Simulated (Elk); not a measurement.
Program: Elk.

```
tasks
  0
  110
  115
  10

xctype
  26

rgkmax
  6

gmaxvr
  12

lmaxapw
  6

lmaxo
  6

lmaxi
  4

nrmtscf
  2

nempty
  4

epspot
  1e-07

epsengy
  1e-05

maxscl
  60

swidth
  0.002

stype
  3

lradstp
  4

mixtype
  1

hmaxvr
  6

tforce
  .true.

lorbcnd
  .true.

sppath
  './'

avec
  4.02365788433 2.32305996264 15.45695248743
  -4.02365788433 2.32305996264 15.45695248743
  0.00000000000 -4.64611992530 15.45695248743

atoms
  2
  'Bi.in'
  1
  0.607435000000 0.607435000000 0.607435000000   0.000 0.000 0.000
  'Te.in'
  3
  0.776523000000 0.776523000000 0.776523000000   0.000 0.000 0.000
  0.022723000000 0.022723000000 0.022723000000   0.000 0.000 0.000
  0.194820000000 0.194820000000 0.194820000000   0.000 0.000 0.000

ngridk
  1 1 1

wplot
  120 100 1
  -0.55 0.3
```

Run as:
```bash
OMP_NUM_THREADS=1 elk
```

System: BiTe$_{3}$ (R3m, 4 atoms in the cell).
Method: DFT, Wu-Cohen GGA, all-electron APW+lo, Dirac cores, scalar-relativistic bands in Elk 11.2.3, patched build; R·Gmax 6, smearing of 0.054 eV, 1×1×1 k-mesh.

Q: How does the iteration go?

A: It did not converge: it stopped after 60 loops. The potential change comes down slowly and unevenly, and has reached only 2.2 × 10⁻⁶ when the run stops.

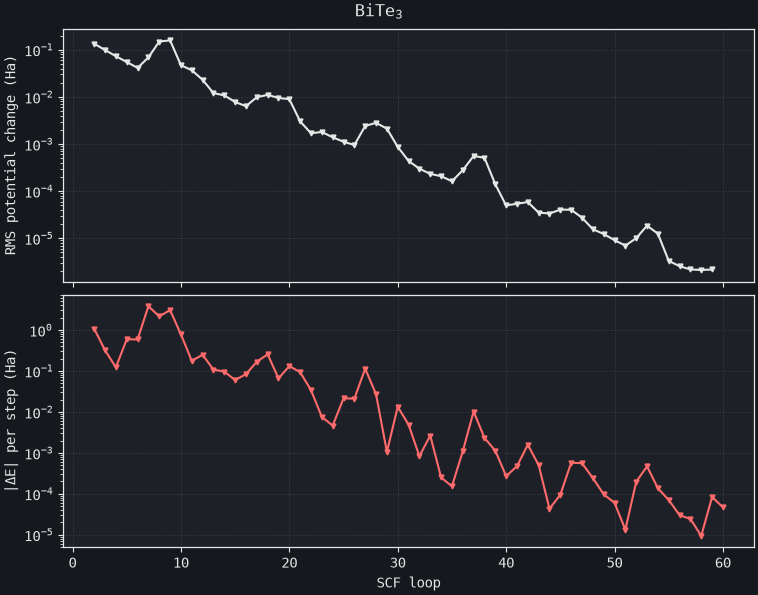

SCF loops of a calculation: RMS potential change, step-to-step change of the total energy. The target for the potential change is 10⁻⁷ Ha, and the program also tests an averaged energy change.

Timing: the Elk run behind this (4 atoms in its input) lasted 2.6 min of wall time on one thread (processor not recorded).
